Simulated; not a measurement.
**Molecular dynamics of CH6BNSi (part 1 of 2)**

The run: molecular dynamics of CH6BNSi, SMILES B1CN[SiH2]1. Method and program: RKS PBE-d3bj/6-31G*.

The geometry comes from this level: PBE0-D4/def2-TZVP. Figures and captions count atoms from 1; the log counts them from 0 in places.

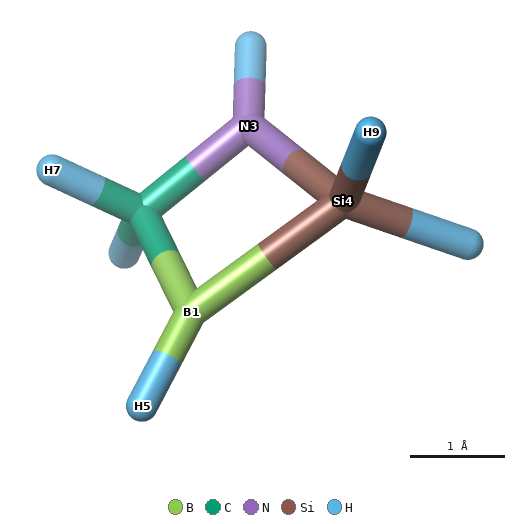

**Figure 1.** The starting structure (stick view, seen at a tilt; atoms are numbered from 1 in the order of the input).

Input
```yaml
crystal:
  periodic: [false, false, false]
  atoms:
    - {symbol: B, position_ang: [0.826409, 0.027194, -0.968498]}
    - {symbol: C, position_ang: [0.855940, -0.558475, 0.497951]}
    - {symbol: N, position_ang: [-0.489131, -0.151663, 0.918454]}
    - {symbol: Si, position_ang: [-1.044362, 0.641153, -0.512050]}
    - {symbol: H, position_ang: [1.676323, -0.007290, -1.801757]}
    - {symbol: H, position_ang: [1.024658, -1.648759, 0.503211]}
    - {symbol: H, position_ang: [1.672169, -0.124312, 1.099935]}
    - {symbol: H, position_ang: [-0.842970, -0.361226, 1.834973]}
    - {symbol: H, position_ang: [-1.361762, 2.097336, -0.382335]}
    - {symbol: H, position_ang: [-2.233973, 0.034941, -1.186985]}
basis:
  gaussian: {orbitals: "6-31G*"}
hamiltonian: {xc: {name: PBE}, dispersion: d3bj}
md: {timestep: 0.5 fs, n_steps: 30, ensemble: nvt_nose_hoover, temperature: 500, initial_velocities: maxwell_boltzmann, seed: 61}
```

Run as:
```bash
dft run in.yaml --threads 2 --pin off --events-out ev --progress --plain --max-ram 4352MiB
```

Log
```
Functional definition: PBE
  name "PBE"
  cite "Perdew, Burke & Ernzerhof, Phys. Rev. Lett. 77, 3865 (1996) doi:10.1103/PhysRevLett.77.3865"
  parent pbe
  parameter kappa = 0.804
  parameter beta = 0.06672455060314922
  exchange = pbe_x(kappa = kappa, mu = beta*pi^2/3)
  correlation = pbe_c(beta = beta)
958 factors; their error is unknown
mean field evaluation 1: about -11159.3443 eV, gradient 6.2e1 eV
mean field evaluation 2: about -11103.9358 eV, gradient 1.4e2 eV
mean field evaluation 4: about -11167.7026 eV, gradient 1.1e1 eV
mean field evaluation 8: about -11168.0368 eV, gradient 2.6e-1 eV
mean field evaluation 16: about -11167.9521 eV, gradient 1.8e-4 eV
mean field -11167.95205847 eV, -410.4146682391 hartree, gradient 1.1e-5 eV, S^2 0.000000; 0 other end points of the search recorded, 0 dependent functions left out
the calculation of the forces begins
reference -11167.95209098 eV, -410.4146694337 hartree; 19, 19 occupied and 57, 57 virtual orbitals, 958 factors
md step     0: t =     0.00 fs  T =   500.0 K  F+E_penalty+E_count = -11168.15148972 eV  E_kin = 0.517040 eV  conserved = -11167.63444973 eV  (28 SCF iters)
these checks for a lower state are left out or cut short: starts, cluster_reference, orbital_swaps, neighbouring_geometries, increment
958 factors; their error is unknown
mean field -11167.94017153 eV, -410.4142314021 hartree, gradient 8.5e-6 eV, S^2 0.000000; 0 other end points of the search recorded, 0 dependent functions left out
the calculation of the forces begins
reference -11167.94020410 eV, -410.4142325990 hartree; 19, 19 occupied and 57, 57 virtual orbitals, 958 factors
md step     1: t =     0.50 fs  T =   488.9 K  F+E_penalty+E_count = -11168.13978108 eV  E_kin = 0.505537 eV  conserved = -11167.63424430 eV  (30 SCF iters)
[... from here on the SCF iterations and repeated set-up lines of each step are left out, up to the last step ...]
md step     2: t =     1.00 fs  T =   470.2 K  F+E_penalty+E_count = -11168.12018848 eV  E_kin = 0.486187 eV  conserved = -11167.63400207 eV  (30 SCF iters)
md step     3: t =     1.50 fs  T =   447.4 K  F+E_penalty+E_count = -11168.09646574 eV  E_kin = 0.462651 eV  conserved = -11167.63381790 eV  (30 SCF iters)
md step     4: t =     2.00 fs  T =   423.3 K  F+E_penalty+E_count = -11168.07149513 eV  E_kin = 0.437753 eV  conserved = -11167.63374929 eV  (30 SCF iters)
md step     5: t =     2.50 fs  T =   399.0 K  F+E_penalty+E_count = -11168.04640860 eV  E_kin = 0.412634 eV  conserved = -11167.63378867 eV  (30 SCF iters)
md step     6: t =     3.00 fs  T =   374.1 K  F+E_penalty+E_count = -11168.02069007 eV  E_kin = 0.386841 eV  conserved = -11167.63387406 eV  (30 SCF iters)
md step     7: t =     3.50 fs  T =   347.4 K  F+E_penalty+E_count = -11167.99310506 eV  E_kin = 0.359217 eV  conserved = -11167.63392820 eV  (30 SCF iters)
md step     8: t =     4.00 fs  T =   318.2 K  F+E_penalty+E_count = -11167.96287853 eV  E_kin = 0.329040 eV  conserved = -11167.63389823 eV  (31 SCF iters)
md step     9: t =     4.50 fs  T =   287.0 K  F+E_penalty+E_count = -11167.93051385 eV  E_kin = 0.296820 eV  conserved = -11167.63377568 eV  (31 SCF iters)
md step    10: t =     5.00 fs  T =   255.7 K  F+E_penalty+E_count = -11167.89793620 eV  E_kin = 0.264453 eV  conserved = -11167.63359245 eV  (31 SCF iters)
md step    11: t =     5.50 fs  T =   227.0 K  F+E_penalty+E_count = -11167.86800867 eV  E_kin = 0.234744 eV  conserved = -11167.63340330 eV  (31 SCF iters)
md step    12: t =     6.00 fs  T =   203.7 K  F+E_penalty+E_count = -11167.84369633 eV  E_kin = 0.210605 eV  conserved = -11167.63326226 eV  (31 SCF iters)
md step    13: t =     6.50 fs  T =   187.8 K  F+E_penalty+E_count = -11167.82721671 eV  E_kin = 0.194215 eV  conserved = -11167.63320806 eV  (31 SCF iters)
md step    14: t =     7.00 fs  T =   180.3 K  F+E_penalty+E_count = -11167.81943097 eV  E_kin = 0.186423 eV  conserved = -11167.63325427 eV  (31 SCF iters)
md step    15: t =     7.50 fs  T =   180.4 K  F+E_penalty+E_count = -11167.81962868 eV  E_kin = 0.186532 eV  conserved = -11167.63338768 eV  (31 SCF iters)
md step    16: t =     8.00 fs  T =   186.2 K  F+E_penalty+E_count = -11167.82574307 eV  E_kin = 0.192514 eV  conserved = -11167.63357096 eV  (31 SCF iters)
md step    17: t =     8.50 fs  T =   194.9 K  F+E_penalty+E_count = -11167.83493391 eV  E_kin = 0.201581 eV  conserved = -11167.63375481 eV  (29 SCF iters)
md step    18: t =     9.00 fs  T =   204.0 K  F+E_penalty+E_count = -11167.84435385 eV  E_kin = 0.210929 eV  conserved = -11167.63389546 eV  (29 SCF iters)
md step    19: t =     9.50 fs  T =   211.2 K  F+E_penalty+E_count = -11167.85182505 eV  E_kin = 0.218402 eV  conserved = -11167.63397181 eV  (31 SCF iters)
md step    20: t =    10.00 fs  T =   215.5 K  F+E_penalty+E_count = -11167.85616393 eV  E_kin = 0.222808 eV  conserved = -11167.63399141 eV  (30 SCF iters)
md step    21: t =    10.50 fs  T =   216.5 K  F+E_penalty+E_count = -11167.85707582 eV  E_kin = 0.223828 eV  conserved = -11167.63397652 eV  (31 SCF iters)
md step    22: t =    11.00 fs  T =   214.4 K  F+E_penalty+E_count = -11167.85483152 eV  E_kin = 0.221721 eV  conserved = -11167.63393972 eV  (30 SCF iters)
md step    23: t =    11.50 fs  T =   210.0 K  F+E_penalty+E_count = -11167.85008267 eV  E_kin = 0.217145 eV  conserved = -11167.63387165 eV  (30 SCF iters)
md step    24: t =    12.00 fs  T =   204.3 K  F+E_penalty+E_count = -11167.84397495 eV  E_kin = 0.211259 eV  conserved = -11167.63375856 eV  (30 SCF iters)
md step    25: t =    12.50 fs  T =   199.1 K  F+E_penalty+E_count = -11167.83830980 eV  E_kin = 0.205851 eV  conserved = -11167.63361387 eV  (31 SCF iters)
md step    26: t =    13.00 fs  T =   196.4 K  F+E_penalty+E_count = -11167.83532311 eV  E_kin = 0.203107 eV  conserved = -11167.63348713 eV  (30 SCF iters)
md step    27: t =    13.50 fs  T =   198.1 K  F+E_penalty+E_count = -11167.83694426 eV  E_kin = 0.204898 eV  conserved = -11167.63343915 eV  (30 SCF iters)
md step    28: t =    14.00 fs  T =   204.9 K  F+E_penalty+E_count = -11167.84389235 eV  E_kin = 0.211914 eV  conserved = -11167.63350253 eV  (31 SCF iters)
md step    29: t =    14.50 fs  T =   215.8 K  F+E_penalty+E_count = -11167.85518358 eV  E_kin = 0.223191 eV  conserved = -11167.63366002 eV  (31 SCF iters)
these checks for a lower state are left out or cut short: starts, cluster_reference, orbital_swaps, neighbouring_geometries, increment
958 factors; their error is unknown
mean field -11167.66972684 eV, -410.4042927430 hartree, gradient 9.9e-6 eV, S^2 0.000000; 0 other end points of the search recorded, 0 dependent functions left out
the calculation of the forces begins
reference -11167.66975944 eV, -410.4042939411 hartree; 19, 19 occupied and 57, 57 virtual orbitals, 958 factors
958 factors; their error is unknown
mean field evaluation 256: about -11167.4443 eV, gradient 1.1e1 eV
mean field -11167.66972684 eV, -410.4042927430 hartree, gradient 3.1e-5 eV, S^2 0.000000; 1 other end points of the search recorded, 0 dependent functions left out
the calculation of the forces begins
reference -11167.66975944 eV, -410.4042939411 hartree; 19, 19 occupied and 57, 57 virtual orbitals, 958 factors
md step    30: t =    15.00 fs  T =   228.5 K  F+E_penalty+E_count = -11167.86836792 eV  E_kin = 0.236337 eV  conserved = -11167.63385735 eV  (30 SCF iters)
```

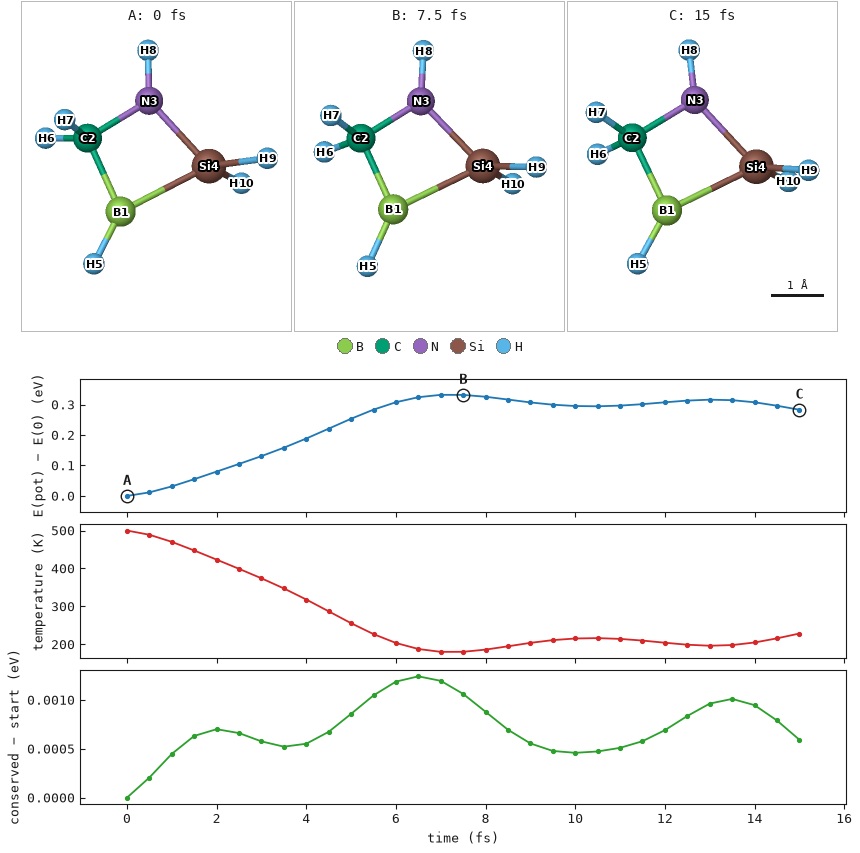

**Figure 2.** Frames of the molecular dynamics (ball-and-stick, seen at a tilt) above the curves, on which the letters mark them. The trajectory kept here has 31 frames over 15 fs. The temperature starts at 500 K, ranges from 180 to 500 K and averages 205 K over the second half. The potential energy ends 0.283 eV above its first value. The conserved quantity stays within 0.0012 eV. After an unweighted best fit of the last frame on the first, the root-mean-square displacement is 0.18 Å, and H6 has moved furthest (0.31 Å).

```
Total energy: -11167.86840052 eV, -410.4115938660 hartree
Atom 0 at     0.837461     0.056860    -0.939028 Å, force    -0.260451    -0.426383     0.027828 eV/Å
Atom 1 at     0.899476    -0.538506     0.520277 Å, force    -1.003944    -0.201983    -0.931177 eV/Å
Atom 2 at    -0.476300    -0.144503     0.939327 Å, force     0.138170    -0.317456     1.179179 eV/Å
Atom 3 at    -1.074559     0.641977    -0.529533 Å, force     1.402666    -0.550743     0.347107 eV/Å
Atom 4 at     1.565602    -0.218798    -1.834131 Å, force     0.443830     0.246528    -0.276289 eV/Å
Atom 5 at     0.981724    -1.612866     0.169829 Å, force    -0.242751    -0.167271     0.171269 eV/Å
Atom 6 at     1.710919    -0.477978     1.243282 Å, force     0.351495     0.528593     0.411697 eV/Å
Atom 7 at    -0.853834    -0.527546     1.834847 Å, force     0.113607     0.442120    -0.917163 eV/Å
Atom 8 at    -1.182437     2.114960    -0.577111 Å, force    -0.411317     0.594666     0.229765 eV/Å
Atom 9 at    -2.261772     0.034364    -1.154686 Å, force    -0.531305    -0.148071    -0.242217 eV/Å
Dipole moment:     0.049997    -0.154946     0.177624 e Å
```

Trajectory as extended XYZ (Å, eV, eV/Å), 20 of the 31 frames kept, from step=0 to step=30
```
10
Properties=species:S:1:pos:R:3:forces:R:3 step=0 time_fs=0.0 energy=-11168.15149 temperature=500.0
B     0.8264    0.0272   -0.9685   -0.0799   0.0656  -0.0809
C     0.8559   -0.5585    0.4980    0.0533  -0.0041  -0.0477
N    -0.4891   -0.1517    0.9185    0.0811  -0.0552   0.0578
Si   -1.0444    0.6412   -0.5121   -0.1026   0.1836  -0.3602
H     1.6763   -0.0073   -1.8018    0.1764  -0.0066  -0.1745
H     1.0247   -1.6488    0.5032    0.0999  -0.3915   0.0112
H     1.6722   -0.1243    1.0999    0.3197   0.1257   0.2135
H    -0.8430   -0.3612    1.8350   -0.2204  -0.1266   0.5610
H    -1.3618    2.0973   -0.3823   -0.0851   0.2909  -0.0173
H    -2.2340    0.0349   -1.1870   -0.2425  -0.0817  -0.1630
10
Properties=species:S:1:pos:R:3:forces:R:3 step=2 time_fs=1.0 energy=-11168.12019 temperature=470.2
B     0.8293    0.0285   -0.9591   -0.3016   0.1211  -0.2690
C     0.8563   -0.5534    0.4987   -0.2105  -0.3648  -0.3104
N    -0.4834   -0.1533    0.9174   -0.1201   0.2176  -0.2596
Si   -1.0467    0.6408   -0.5117   -0.2498   0.1576  -0.5474
H     1.6500   -0.0301   -1.8113    0.3352   0.0022  -0.2404
H     1.0082   -1.6483    0.4553    0.1602  -0.3383   0.1021
H     1.6603   -0.1403    1.0983    0.7565   0.2529   0.5626
H    -0.8568   -0.3573    1.8185   -0.2829  -0.2702   0.9403
H    -1.3275    2.1179   -0.3992   -0.1366   0.0710  -0.0176
H    -2.2477    0.0086   -1.1977    0.0496   0.1510   0.0394
10
Properties=species:S:1:pos:R:3:forces:R:3 step=3 time_fs=1.5 energy=-11168.09647 temperature=447.4
B     0.8306    0.0292   -0.9544   -0.3751   0.1462  -0.3920
C     0.8564   -0.5510    0.4990   -0.2746  -0.5577  -0.3944
N    -0.4806   -0.1541    0.9167   -0.2759   0.3132  -0.2564
Si   -1.0479    0.6406   -0.5117   -0.3112   0.1620  -0.6341
H     1.6380   -0.0415   -1.8169    0.3802   0.0075  -0.2414
H     1.0005   -1.6494    0.4316    0.1831  -0.2541   0.1506
H     1.6568   -0.1475    1.0993    0.9061   0.2748   0.6850
H    -0.8647   -0.3562    1.8135   -0.2523  -0.3042   0.9670
H    -1.3108    2.1285   -0.4077   -0.1614  -0.0468  -0.0158
H    -2.2545   -0.0041   -1.2030    0.1810   0.2590   0.1315
10
Properties=species:S:1:pos:R:3:forces:R:3 step=5 time_fs=2.5 energy=-11168.04641 temperature=399.0
B     0.8330    0.0307   -0.9455   -0.4415   0.1848  -0.7005
C     0.8564   -0.5464    0.4993   -0.1848  -0.8810  -0.3994
N    -0.4751   -0.1555    0.9154   -0.7066   0.4166   0.0766
Si   -1.0505    0.6403   -0.5117   -0.3900   0.1952  -0.7826
H     1.6167   -0.0643   -1.8298    0.3985   0.0255  -0.1700
H     0.9864   -1.6531    0.3855    0.2197  -0.0204   0.2576
H     1.6566   -0.1599    1.1063    0.9721   0.2024   0.7480
H    -0.8821   -0.3563    1.8102   -0.0499  -0.2942   0.6917
H    -1.2786    2.1492   -0.4249   -0.2122  -0.2737  -0.0067
H    -2.2667   -0.0276   -1.2125    0.3948   0.4448   0.2853
10
Properties=species:S:1:pos:R:3:forces:R:3 step=6 time_fs=3.0 energy=-11168.02069 temperature=374.1
B     0.8341    0.0316   -0.9412   -0.4390   0.1963  -0.8805
C     0.8564   -0.5444    0.4994   -0.0267  -0.9886  -0.3121
N    -0.4725   -0.1562    0.9148   -0.9593   0.4342   0.3521
Si   -1.0518    0.6401   -0.5118   -0.4032   0.2185  -0.8411
H     1.6075   -0.0756   -1.8369    0.3769   0.0399  -0.1007
H     0.9802   -1.6551    0.3632    0.2347   0.1052   0.3148
H     1.6600   -0.1653    1.1125    0.8786   0.1113   0.6793
H    -0.8911   -0.3574    1.8112    0.1029  -0.2614   0.4429
H    -1.2633    2.1587   -0.4335   -0.2384  -0.3748   0.0007
H    -2.2714   -0.0378   -1.2163    0.4735   0.5193   0.3445
```

The run behind this (10 atoms in its input) needed 35 s of wall time on 2 threads of Arm Neoverse V2. The host was shared with other jobs. The program was a development build.
